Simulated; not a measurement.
## Single-point calculation, with input and output: GaNH₃BrO

GaNH₃BrO, multiplicity 3, SMILES [NH2][Ga]([OH])[Br], computed with UKS RPBE-d4/def2-TZVPP.

The geometry comes from this level: PBE0-D4/def2-TZVP. Figures and captions count atoms from 1; the log counts them from 0 in places.

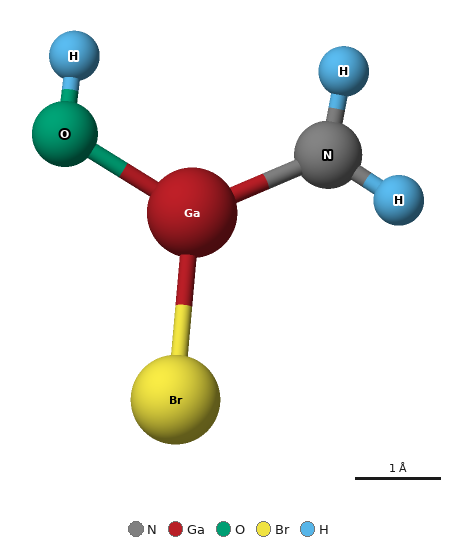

Fig. 1: The structure (ball-and-stick view, seen at a tilt). Sticks mark near contacts. Bond lengths as drawn: Br–Ga 2.27 Å, Ga–N 1.81 Å, Ga–O 1.78 Å, H–N 1.01 Å and H–O 0.96 Å.

## Input file
```yaml
crystal:
  periodic: [false, false, false]
  atoms:
    - {symbol: N, position_ang: [-0.419283, 1.168606, 0.309512]}
    - {symbol: Ga, position_ang: [-0.165187, -0.536346, -0.226811]}
    - {symbol: O, position_ang: [1.325574, -1.461026, 0.051524]}
    - {symbol: Br, position_ang: [-1.856476, -1.660003, -1.241627]}
    - {symbol: H, position_ang: [0.336948, 1.772554, 0.583310]}
    - {symbol: H, position_ang: [-1.228288, 1.685391, 0.008804]}
    - {symbol: H, position_ang: [2.006722, -0.969176, 0.515288]}
basis:
  gaussian: {orbitals: def2-TZVPP}
magnetization: {spin_polarized: true, initial_magnetization: 2}
hamiltonian: {xc: {name: RPBE}, dispersion: d4}
accuracy: high
output: {forces: true}
```

Run on 4 threads of Intel Xeon, 15 GiB of memory available, shared host.

Command:
```bash
dft run in.yaml --threads 4 --pin off --events-out ev --progress --plain --max-ram 10444MiB
```

## What the program printed
```
Functional definition: RPBE
  name "RPBE"
  cite "Hammer, Hansen & Nørskov, Phys. Rev. B 59, 7413 (1999) doi:10.1103/PhysRevB.59.7413"
  cite "Perdew, Burke & Ernzerhof, Phys. Rev. Lett. 77, 3865 (1996) doi:10.1103/PhysRevLett.77.3865"
  parameter kappa = 0.804
  parameter beta = 0.06672455060314922
  exchange = rpbe_x(kappa = kappa, mu = beta*pi^2/3)
  correlation = pbe_c(beta = beta)
3248 factors; integrals over basis functions are off by at most 4.0e-8 eV
mean field evaluation 1: about -125981.1842 eV, gradient 7.6e1 eV
mean field evaluation 2: about -125742.3960 eV, gradient 1.9e2 eV
mean field evaluation 4: about -125981.7548 eV, gradient 6.4e1 eV
mean field evaluation 8: about -125999.9035 eV, gradient 1.9e1 eV
mean field evaluation 16: about -126003.4337 eV, gradient 1.9e-1 eV
mean field evaluation 32: about -126003.4339 eV, gradient 7.7e-6 eV
mean field evaluation 64: about -126002.4764 eV, gradient 9.6e0 eV
mean field evaluation 96: about -126002.8280 eV, gradient 5.0e0 eV
mean field -126003.43391436 eV, -4630.5407881578 hartree, gradient 7.1e-8 eV, S^2 2.003224; 10 other end points of the search recorded, 0 dependent functions left out
the calculation of the forces begins
reference -126003.43391808 eV, -4630.5407882945 hartree; 43, 41 occupied and 157, 159 virtual orbitals, 3248 factors
Total energy: -126003.90398547 eV, -4630.5580629525 hartree
Atom 0 at    -0.419283     1.168606     0.309512 Å, force    -0.551962     1.933272     0.957446 eV/Å
Atom 1 at    -0.165187    -0.536346    -0.226811 Å, force     0.462210    -1.397956    -0.858396 eV/Å
Atom 2 at     1.325574    -1.461026     0.051524 Å, force     1.278463    -1.624137     0.127103 eV/Å
Atom 3 at    -1.856476    -1.660003    -1.241627 Å, force    -1.917584    -1.159171    -0.996147 eV/Å
Atom 4 at     0.336948     1.772554     0.583310 Å, force     0.906708     0.952782     0.438529 eV/Å
Atom 5 at    -1.228288     1.685391     0.008804 Å, force    -0.969252     0.837885    -0.163279 eV/Å
Atom 6 at     2.006722    -0.969176     0.515288 Å, force     0.791417     0.457326     0.494743 eV/Å
Dipole moment:     0.070090     0.755915     0.346372 e Å
```

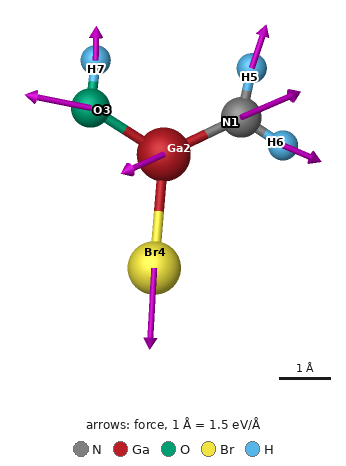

Fig. 2: Forces on the atoms as pink arrows (ball-and-stick view, seen at a tilt; atoms are numbered from 1 in the order of the input). The largest act on Br4 (2.45 eV/Å); N1 (2.23 eV/Å); O3 (2.07 eV/Å); Ga2 (1.70 eV/Å), among others. The geometry is not a stationary point of this energy.

## Summary

| quantity | value |
| --- | --- |
| outcome | converged |
| total energy | −126003.9040 eV |
| mean-field energy | −126003.4339 eV |
| dispersion energy | −0.4701 eV |
| ⟨S²⟩ | 2.003 |
| SCF solution under orbital rotations | stable |
| largest force (length of the vector) | 2.452 eV/Å |
| dipole moment | 4.01 D |
| wall time | 14 s (CPU time 49 s) |
| peak memory | 1.1 GiB |
